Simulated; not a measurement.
# C₉H₁₄FHfNO: a spread of methods and bases

Aim: run C₉H₁₄FHfNO under a spread of inputs, and see what each costs and gives.

Computed with an electronic-structure code, Gaussian basis. Level: the settings change from run to run.

1 further run of the same task is left out (for a known fault of the program).

### Step 1. The geometry

The geometry comes from an earlier relaxation with PBE0-D4 in a triple-zeta def2 set; it is a stationary point, not always the lowest conformer. Hf takes a core potential in def2 sets; no spin-orbit term is included.

SMILES `C[O][Hf]([F])([c]1ccccc1)[N](C)C`, 27 atoms, charge 0, spin multiplicity 1.

Atoms are counted from 1 here; the program's logs count them from 0.

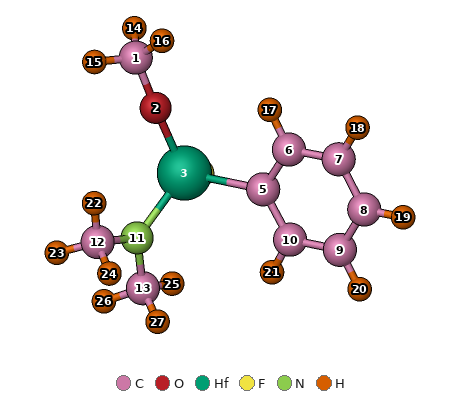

The structure; carbon pink, oxygen red, hafnium teal, fluorine yellow, nitrogen green, hydrogen orange; atoms are numbered from 1 in the order of the file.

As a file:

```
C    -2.6495   -2.6048   -0.9054
O    -1.5235   -1.7916   -0.9439
Hf   -0.0178   -0.6440   -1.2231
F     0.4186   -0.1115   -3.0240
C    -0.4508    1.2126   -0.0604
C    -1.7343    1.5046    0.4192
C    -2.0098    2.6774    1.1094
C    -0.9989    3.5986    1.3382
C     0.2839    3.3405    0.8761
C     0.5470    2.1636    0.1905
N     1.6208   -1.4132   -0.3231
C     1.6723   -2.4185    0.7084
C     2.9266   -0.9013   -0.6689
H    -3.0725   -2.7368   -1.9066
H    -2.3954   -3.5920   -0.5055
H    -3.4172   -2.1620   -0.2621
H    -2.5470    0.8007    0.2568
H    -3.0141    2.8736    1.4701
H    -1.2094    4.5163    1.8762
H     1.0788    4.0573    1.0533
H     1.5653    1.9907   -0.1524
H     0.6700   -2.7866    0.9412
H     2.2839   -3.2801    0.4035
H     2.1053   -2.0200    1.6368
H     2.8612   -0.1614   -1.4748
H     3.5968   -1.6992   -1.0190
H     3.4096   -0.4130    0.1896
```

### Step 2. B97/def2-SVP

Options: relativity set to none.

The input, in.yaml:

```yaml
crystal:
  periodic: [false, false, false]
  atoms:
    - {symbol: C, position_ang: [-2.649468, -2.604757, -0.905355]}
    - {symbol: O, position_ang: [-1.523490, -1.791566, -0.943884]}
    - {symbol: Hf, position_ang: [-0.017801, -0.644038, -1.223139]}
    - {symbol: F, position_ang: [0.418576, -0.111542, -3.024038]}
    - {symbol: C, position_ang: [-0.450806, 1.212636, -0.060442]}
    - {symbol: C, position_ang: [-1.734261, 1.504615, 0.419229]}
    - {symbol: C, position_ang: [-2.009800, 2.677362, 1.109430]}
    - {symbol: C, position_ang: [-0.998860, 3.598595, 1.338178]}
    - {symbol: C, position_ang: [0.283874, 3.340531, 0.876097]}
    - {symbol: C, position_ang: [0.547040, 2.163602, 0.190462]}
    - {symbol: N, position_ang: [1.620783, -1.413241, -0.323077]}
    - {symbol: C, position_ang: [1.672298, -2.418477, 0.708353]}
    - {symbol: C, position_ang: [2.926595, -0.901333, -0.668883]}
    - {symbol: H, position_ang: [-3.072545, -2.736833, -1.906595]}
    - {symbol: H, position_ang: [-2.395431, -3.592041, -0.505483]}
    - {symbol: H, position_ang: [-3.417183, -2.161967, -0.262074]}
    - {symbol: H, position_ang: [-2.547006, 0.800713, 0.256761]}
    - {symbol: H, position_ang: [-3.014063, 2.873631, 1.470067]}
    - {symbol: H, position_ang: [-1.209408, 4.516322, 1.876213]}
    - {symbol: H, position_ang: [1.078787, 4.057252, 1.053316]}
    - {symbol: H, position_ang: [1.565327, 1.990742, -0.152408]}
    - {symbol: H, position_ang: [0.670032, -2.786629, 0.941162]}
    - {symbol: H, position_ang: [2.283886, -3.280066, 0.403532]}
    - {symbol: H, position_ang: [2.105252, -2.019967, 1.636781]}
    - {symbol: H, position_ang: [2.861228, -0.161372, -1.474814]}
    - {symbol: H, position_ang: [3.596805, -1.699201, -1.019032]}
    - {symbol: H, position_ang: [3.409626, -0.412971, 0.189625]}
basis:
  gaussian: {orbitals: def2-SVP}
hamiltonian: {xc: {name: B97}, pseudopotentials: {relativity: none}}
output: {forces: true}
```

Launch:

```
> dft run in.yaml --threads 11 --pin off --events-out ev --progress --plain --max-ram 174080MiB --backend cpu
```

The log of the run (excerpt; [...] marks lines left out):

```text
Functional definition: B97
  name "B97"
  cite "Becke, J. Chem. Phys. 107, 8554 (1997) doi:10.1063/1.475007"
[...]
      + integral(e_c_pw_opposite_spin*poly(b97_u_opposite, cos0, cos1, cos2))
2755 factors; integrals over basis functions are off by at most 1.4e-3 eV
[...]
mean field -17109.74407212 eV, -628.7714972493 hartree, gradient 2.2e-5 eV, S^2 0.000000; 0 other end points of the search recorded, 0 dependent functions left out
[...]
reference -17109.74412313 eV, -628.7714991240 hartree; 52, 52 occupied and 218, 218 virtual orbitals, 2755 factors
Total energy: -17109.74412313 eV, -628.7714991240 hartree
Atom 0 at    -2.649468    -2.604757    -0.905355 Å, force     0.211114     0.146007    -0.002289 eV/Å
Atom 1 at    -1.523490    -1.791566    -0.943884 Å, force    -0.232391    -0.183068     0.068980 eV/Å
Atom 2 at    -0.017801    -0.644038    -1.223139 Å, force     0.010305     0.148511     0.007071 eV/Å
Atom 3 at     0.418576    -0.111542    -3.024038 Å, force     0.098168     0.140077    -0.420269 eV/Å
Atom 4 at    -0.450806     1.212636    -0.060442 Å, force     0.118757    -0.458387    -0.248584 eV/Å
Atom 5 at    -1.734261     1.504615     0.419229 Å, force    -0.268738    -0.241733    -0.066251 eV/Å
Atom 6 at    -2.009800     2.677362     1.109430 Å, force    -0.337267     0.072810     0.121901 eV/Å
Atom 7 at    -0.998860     3.598595     1.338178 Å, force    -0.067920     0.311986     0.179505 eV/Å
[...]
Atom 11 at     1.672298    -2.418477     0.708353 Å, force    -0.051532     0.016736    -0.026245 eV/Å
Atom 12 at     2.926595    -0.901333    -0.668883 Å, force    -0.046246     0.007554    -0.023257 eV/Å
Atom 13 at    -3.072545    -2.736833    -1.906595 Å, force    -0.177432    -0.070787    -0.332892 eV/Å
Atom 14 at    -2.395431    -3.592041    -0.505483 Å, force     0.042101    -0.351411     0.135587 eV/Å
Atom 15 at    -3.417183    -2.161967    -0.262074 Å, force    -0.291070     0.114572     0.212773 eV/Å
Atom 16 at    -2.547006     0.800713     0.256761 Å, force    -0.279978    -0.238228    -0.050532 eV/Å
Atom 17 at    -3.014063     2.873631     1.470067 Å, force    -0.349089     0.067086     0.124275 eV/Å
Atom 18 at    -1.209408     4.516322     1.876213 Å, force    -0.073709     0.323322     0.189809 eV/Å
Atom 19 at     1.078787     4.057252     1.053316 Å, force     0.276837     0.248752     0.061281 eV/Å
Atom 20 at     1.565327     1.990742    -0.152408 Å, force     0.349537    -0.045391    -0.118595 eV/Å
Atom 21 at     0.670032    -2.786629     0.941162 Å, force    -0.321103    -0.144082     0.095478 eV/Å
Atom 22 at     2.283886    -3.280066     0.403532 Å, force     0.191481    -0.302405    -0.061449 eV/Å
Atom 23 at     2.105252    -2.019967     1.636781 Å, force     0.137981     0.090652     0.323503 eV/Å
Atom 24 at     2.861228    -0.161372    -1.474814 Å, force     0.014728     0.238717    -0.245899 eV/Å
Atom 25 at     3.596805    -1.699201    -1.019032 Å, force     0.252329    -0.235427    -0.120253 eV/Å
Atom 26 at     3.409626    -0.412971     0.189625 Å, force     0.197399     0.167010     0.254280 eV/Å
Dipole moment:    -0.063748    -0.427158     0.296771 e Å
```

Run time: 17 s. Hardware: 11 threads, shared host.

Largest force 0.535 eV/Å, dipole 2.52 D.

### Step 3. PBE0-DH/def2-SVPD

This run has unrestricted orbitals.

Changes to in.yaml since step 2:

```diff
@@ -31,4 +31,5 @@
 basis:
-  gaussian: {orbitals: def2-SVP}
-hamiltonian: {xc: {name: B97}, pseudopotentials: {relativity: none}}
+  gaussian: {orbitals: def2-SVPD}
+magnetization: {spin_polarized: true, initial_magnetization: 0}
+hamiltonian: {xc: {name: PBE0-DH}}
 output: {forces: true}
```

Launch:

```
> dft run in.yaml --threads 11 --pin off --events-out ev --progress --plain --max-ram 174080MiB --backend cuda --devices 0, --max-vram 75GiB
```

The log of the run (excerpt; [...] marks lines left out):

```text
Functional definition: PBE0-DH
  name "PBE0-DH"
  cite "Brémond & Adamo, J. Chem. Phys. 135, 024106 (2011) doi:10.1063/1.3604569"
  cite "Perdew, Burke & Ernzerhof, Phys. Rev. Lett. 77, 3865 (1996) doi:10.1103/PhysRevLett.77.3865"
[...]
3882 factors; integrals over basis functions are off by at most 1.2e-3 eV
[...]
mean field -17086.20678382 eV, -627.9065178584 hartree, gradient 3.9e-6 eV, S^2 0.000000; 2 other end points of the search recorded, 0 dependent functions left out
12 core orbitals not correlated: weight in the atoms' cores, before any rotation towards them, 1.000 or more for the frozen orbitals, at most 0.000 for the correlated occupied ones
reference -17086.20682190 eV, -627.9065192578 hartree; 40, 40 occupied and 341, 341 virtual orbitals, 3882 factors
second order -70.96915678 eV of doubles, -0.00000000 eV of singles
[...]
Atom 17 at    -3.014063     2.873631     1.470067 Å, force    -0.134185     0.022798     0.047175 eV/Å
Atom 18 at    -1.209408     4.516322     1.876213 Å, force    -0.028441     0.127339     0.075981 eV/Å
Atom 19 at     1.078787     4.057252     1.053316 Å, force     0.107779     0.094200     0.020454 eV/Å
Atom 20 at     1.565327     1.990742    -0.152408 Å, force     0.130957    -0.020270    -0.041145 eV/Å
Atom 21 at     0.670032    -2.786629     0.941162 Å, force    -0.097452    -0.041290     0.031838 eV/Å
Atom 22 at     2.283886    -3.280066     0.403532 Å, force     0.049104    -0.065090    -0.034206 eV/Å
Atom 23 at     2.105252    -2.019967     1.636781 Å, force     0.032489     0.038601     0.070680 eV/Å
Atom 24 at     2.861228    -0.161372    -1.474814 Å, force    -0.002991     0.071273    -0.074180 eV/Å
Atom 25 at     3.596805    -1.699201    -1.019032 Å, force     0.045204    -0.066552    -0.030221 eV/Å
Atom 26 at     3.409626    -0.412971     0.189625 Å, force     0.034305     0.037391     0.072646 eV/Å
Dipole moment:    -0.062593    -0.422572     0.300839 e Å
```

Wall time 21 s (1 × H100 with 11 threads, shared host); peak host memory 4.8 GiB.

Largest force 0.400 eV/Å, dipole 2.51 D, ⟨S²⟩ 0.000.

### Step 4. LC-wPBE/x2c-TZVPPall

Options: atoms shaken by 0.03 Å.

The input, in.yaml:

```yaml
crystal:
  periodic: [false, false, false]
  atoms:
    - {symbol: C, position_ang: [-2.661349, -2.625819, -0.920613]}
    - {symbol: O, position_ang: [-1.536459, -1.772656, -0.916057]}
    - {symbol: Hf, position_ang: [-0.031320, -0.560695, -1.238405]}
    - {symbol: F, position_ang: [0.473367, -0.093129, -2.988439]}
    - {symbol: C, position_ang: [-0.454125, 1.191242, -0.041028]}
    - {symbol: C, position_ang: [-1.717445, 1.511613, 0.424417]}
    - {symbol: C, position_ang: [-1.968914, 2.686316, 1.093687]}
    - {symbol: C, position_ang: [-1.025602, 3.536320, 1.375587]}
    - {symbol: C, position_ang: [0.277337, 3.367863, 0.886210]}
    - {symbol: C, position_ang: [0.630312, 2.170042, 0.180270]}
    - {symbol: N, position_ang: [1.596557, -1.382489, -0.306377]}
    - {symbol: C, position_ang: [1.767994, -2.421639, 0.728160]}
    - {symbol: C, position_ang: [2.902619, -0.852365, -0.714493]}
    - {symbol: H, position_ang: [-3.097470, -2.753290, -1.885849]}
    - {symbol: H, position_ang: [-2.371040, -3.546499, -0.497130]}
    - {symbol: H, position_ang: [-3.453814, -2.148741, -0.234055]}
    - {symbol: H, position_ang: [-2.505705, 0.794753, 0.192616]}
    - {symbol: H, position_ang: [-2.991952, 2.825295, 1.442746]}
    - {symbol: H, position_ang: [-1.168940, 4.488342, 1.867341]}
    - {symbol: H, position_ang: [1.016920, 4.047400, 1.006184]}
    - {symbol: H, position_ang: [1.534962, 1.969677, -0.148882]}
    - {symbol: H, position_ang: [0.705589, -2.767374, 0.966909]}
    - {symbol: H, position_ang: [2.270508, -3.267870, 0.377495]}
    - {symbol: H, position_ang: [2.124308, -2.048733, 1.628801]}
    - {symbol: H, position_ang: [2.874133, -0.139686, -1.456410]}
    - {symbol: H, position_ang: [3.579279, -1.691747, -1.061319]}
    - {symbol: H, position_ang: [3.391890, -0.398600, 0.207487]}
basis:
  gaussian: {orbitals: x2c-TZVPPall}
hamiltonian: {xc: {name: LC-wPBE}}
output: {forces: true}
```

The command is unchanged.

The log of the run:

```text
Functional definition: LC-wPBE
  name "LC-wPBE"
  cite "Vydrov & Scuseria, J. Chem. Phys. 125, 234109 (2006) doi:10.1063/1.2409292"
  cite "Heyd & Scuseria, J. Chem. Phys. 120, 7274 (2004) doi:10.1063/1.1668634"
  cite "Ernzerhof & Perdew, J. Chem. Phys. 109, 3313 (1998) doi:10.1063/1.476928"
  cite "Perdew, Burke & Ernzerhof, Phys. Rev. Lett. 77, 3865 (1996) doi:10.1103/PhysRevLett.77.3865"
  parent pbe
  parameter omega = 0.4/bohr
  exchange = pbe_x_sr(omega) + exact_x_lr(omega)
  correlation = pbe_c
3703 factors; their error is unknown
1042 factors; integrals over basis functions are off by at most 1.8e-5 eV
mean field evaluation 1: about -426157.8441 eV, gradient 9.5e1 eV
mean field evaluation 2: about -426152.6442 eV, gradient 1.2e2 eV
mean field evaluation 4: about -426173.9996 eV, gradient 5.3e0 eV
mean field evaluation 8: about -426174.0549 eV, gradient 2.2e-1 eV
mean field evaluation 16: about -426173.9748 eV, gradient 1.8e-2 eV
mean field -426173.97483887 eV, -15661.6047042331 hartree, gradient 4.2e-5 eV, S^2 0.000000; 0 other end points of the search recorded, 0 dependent functions left out
the calculation of the forces begins
reference -426173.97483888 eV, -15661.6047042336 hartree; 82, 82 occupied and 583, 583 virtual orbitals, 3703 factors
Total energy: -426173.97483888 eV, -15661.6047042336 hartree
Relativity: scalar
Atom 0 at    -2.661349    -2.625819    -0.920613 Å, force    -0.545705     2.560559     1.803807 eV/Å
Atom 1 at    -1.536459    -1.772656    -0.916057 Å, force     0.540696     0.634108    -0.744408 eV/Å
Atom 2 at    -0.031320    -0.560695    -1.238405 Å, force    -0.413166    -2.630436     1.777431 eV/Å
Atom 3 at     0.473367    -0.093129    -2.988439 Å, force     0.185711     0.361508    -0.915354 eV/Å
Atom 4 at    -0.454125     1.191242    -0.041028 Å, force     1.980565     2.003658     0.260247 eV/Å
Atom 5 at    -1.717445     1.511613     0.424417 Å, force     0.661747    -0.911899    -0.948682 eV/Å
Atom 6 at    -1.968914     2.686316     1.093687 Å, force    -3.849999    -2.435853     0.192758 eV/Å
Atom 7 at    -1.025602     3.536320     1.375587 Å, force     3.987193     3.326953    -0.008931 eV/Å
Atom 8 at     0.277337     3.367863     0.886210 Å, force    -1.077550    -4.722159    -1.738524 eV/Å
Atom 9 at     0.630312     2.170042     0.180270 Å, force    -7.832116     1.276568     2.693750 eV/Å
Atom 10 at     1.596557    -1.382489    -0.306377 Å, force     0.383156     0.122082    -0.407441 eV/Å
Atom 11 at     1.767994    -2.421639     0.728160 Å, force    -4.580221     0.881363    -1.589800 eV/Å
Atom 12 at     2.902619    -0.852365    -0.714493 Å, force     0.961973    -2.450015     3.132617 eV/Å
Atom 13 at    -3.097470    -2.753290    -1.885849 Å, force    -0.133052    -0.082598    -0.846549 eV/Å
Atom 14 at    -2.371040    -3.546499    -0.497130 Å, force     0.170773    -1.304616     0.396522 eV/Å
Atom 15 at    -3.453814    -2.148741    -0.234055 Å, force     1.003163    -0.832077    -1.014213 eV/Å
Atom 16 at    -2.505705     0.794753     0.192616 Å, force    -0.154313     0.314637     0.316708 eV/Å
Atom 17 at    -2.991952     2.825295     1.442746 Å, force     0.163728     0.263288    -0.021285 eV/Å
Atom 18 at    -1.168940     4.488342     1.867341 Å, force    -0.517169    -0.073618     0.295459 eV/Å
Atom 19 at     1.016920     4.047400     1.006184 Å, force     2.041288     2.348888     0.675701 eV/Å
Atom 20 at     1.534962     1.969677    -0.148882 Å, force     4.466124    -0.635721    -1.508437 eV/Å
Atom 21 at     0.705589    -2.767374     0.966909 Å, force     1.359363     0.208362    -0.176795 eV/Å
Atom 22 at     2.270508    -3.267870     0.377495 Å, force     1.219897    -1.249128    -0.551860 eV/Å
Atom 23 at     2.124308    -2.048733     1.628801 Å, force     1.190841     0.799327     1.627122 eV/Å
Atom 24 at     2.874133    -0.139686    -1.456410 Å, force    -0.300834     1.720487    -1.821974 eV/Å
Atom 25 at     3.579279    -1.691747    -1.061319 Å, force    -0.615941     0.860630     0.258605 eV/Å
Atom 26 at     3.391890    -0.398600     0.207487 Å, force    -0.296152    -0.354300    -1.136474 eV/Å
Dipole moment:    -0.081249    -0.279261     0.162456 e Å
```

It took 13 s on 1 × H100 with 11 threads, shared host.

Largest force 8.380 eV/Å, dipole 1.60 D.

### Step 5. SVWN5/def2-TZVPP

Options: atoms shaken by 0.08 Å, relativity set to scalar, high accuracy.

The input, in.yaml:

```yaml
crystal:
  periodic: [false, false, false]
  atoms:
    - {symbol: C, position_ang: [-2.546570, -2.555189, -0.810462]}
    - {symbol: O, position_ang: [-1.477689, -1.920811, -0.988044]}
    - {symbol: Hf, position_ang: [-0.090820, -0.638813, -1.087719]}
    - {symbol: F, position_ang: [0.526744, -0.113024, -3.158574]}
    - {symbol: C, position_ang: [-0.580180, 1.215831, -0.078245]}
    - {symbol: C, position_ang: [-1.763284, 1.711976, 0.482109]}
    - {symbol: C, position_ang: [-1.938983, 2.675494, 0.929230]}
    - {symbol: C, position_ang: [-0.979482, 3.528604, 1.448800]}
    - {symbol: C, position_ang: [0.305448, 3.385163, 1.058586]}
    - {symbol: C, position_ang: [0.638429, 2.073748, 0.214581]}
    - {symbol: N, position_ang: [1.558717, -1.377287, -0.312353]}
    - {symbol: C, position_ang: [1.703122, -2.514228, 0.649631]}
    - {symbol: C, position_ang: [2.962191, -0.827925, -0.733700]}
    - {symbol: H, position_ang: [-3.048002, -2.684544, -1.996309]}
    - {symbol: H, position_ang: [-2.471730, -3.613015, -0.549087]}
    - {symbol: H, position_ang: [-3.370148, -2.165622, -0.297422]}
    - {symbol: H, position_ang: [-2.626720, 0.718291, 0.247346]}
    - {symbol: H, position_ang: [-2.953279, 2.876822, 1.399306]}
    - {symbol: H, position_ang: [-1.206642, 4.457781, 1.915805]}
    - {symbol: H, position_ang: [0.973119, 3.935341, 0.992295]}
    - {symbol: H, position_ang: [1.784290, 2.018791, -0.055183]}
    - {symbol: H, position_ang: [0.761857, -2.841902, 0.924338]}
    - {symbol: H, position_ang: [2.337703, -3.193138, 0.260705]}
    - {symbol: H, position_ang: [2.048457, -1.719259, 1.666216]}
    - {symbol: H, position_ang: [2.834681, -0.159604, -1.378458]}
    - {symbol: H, position_ang: [3.748816, -1.637141, -1.160398]}
    - {symbol: H, position_ang: [3.432484, -0.397922, 0.112806]}
basis:
  gaussian: {orbitals: def2-TZVPP}
hamiltonian: {xc: {name: SVWN5}, pseudopotentials: {relativity: scalar}}
accuracy: high
output: {forces: true}
```

Same command.

The log of the run (excerpt; [...] marks lines left out):

```text
Functional definition: SVWN5
  name "SVWN5"
  cite "Dirac, Proc. Camb. Phil. Soc. 26, 376 (1930) doi:10.1017/S0305004100016108"
  cite "Slater, Phys. Rev. 81, 385 (1951) doi:10.1103/PhysRev.81.385"
  cite "Vosko, Wilk & Nusair, Can. J. Phys. 58, 1200 (1980) doi:10.1139/p80-159"
[...]
11359 factors; integrals over basis functions are off by at most 8.8e-6 eV
[...]
mean field -16994.15416262 eV, -624.5236464247 hartree, gradient 3.2e-8 eV, S^2 0.000000; 0 other end points of the search recorded, 0 dependent functions left out
[...]
reference -16994.15416920 eV, -624.5236466668 hartree; 52, 52 occupied and 572, 572 virtual orbitals, 11359 factors
Total energy: -16994.15416920 eV, -624.5236466668 hartree
Relativity: scalar
Atom 0 at    -2.546570    -2.555189    -0.810462 Å, force    -4.856017    -4.321044    -4.920675 eV/Å
[...]
Atom 17 at    -2.953279     2.876822     1.399306 Å, force     0.529596     0.211605    -0.669090 eV/Å
Atom 18 at    -1.206642     4.457781     1.915805 Å, force    -0.702752     0.757346     0.687306 eV/Å
Atom 19 at     0.973119     3.935341     0.992295 Å, force    11.259510     9.821564     0.158589 eV/Å
Atom 20 at     1.784290     2.018791    -0.055183 Å, force    -2.253046    -0.469554     0.112513 eV/Å
Atom 21 at     0.761857    -2.841902     0.924338 Å, force    -2.167931    -1.161382     0.536946 eV/Å
Atom 22 at     2.337703    -3.193138     0.260705 Å, force     2.598237    -2.646425    -0.769223 eV/Å
Atom 23 at     2.048457    -1.719259     1.666216 Å, force    -0.204796    -3.185905    -2.143754 eV/Å
Atom 24 at     2.834681    -0.159604    -1.378458 Å, force    -1.138601     5.862054    -5.991138 eV/Å
Atom 25 at     3.748816    -1.637141    -1.160398 Å, force    -1.936795     1.240367     0.781681 eV/Å
Atom 26 at     3.432484    -0.397922     0.112806 Å, force     0.593321     0.520757     1.430936 eV/Å
Dipole moment:     0.049252    -0.205174     0.769733 e Å
```

It took 27 s on 1 × H100 with 11 threads, shared host; peak host memory 3.1 GiB.

Largest force 35.179 eV/Å, dipole 3.83 D.

(Continued in part 2 of 2.)

Hardware for the timed runs behind this: 11 threads (processor not recorded), plus one NVIDIA H100 GPU for 4 of the runs. The program was a development build.
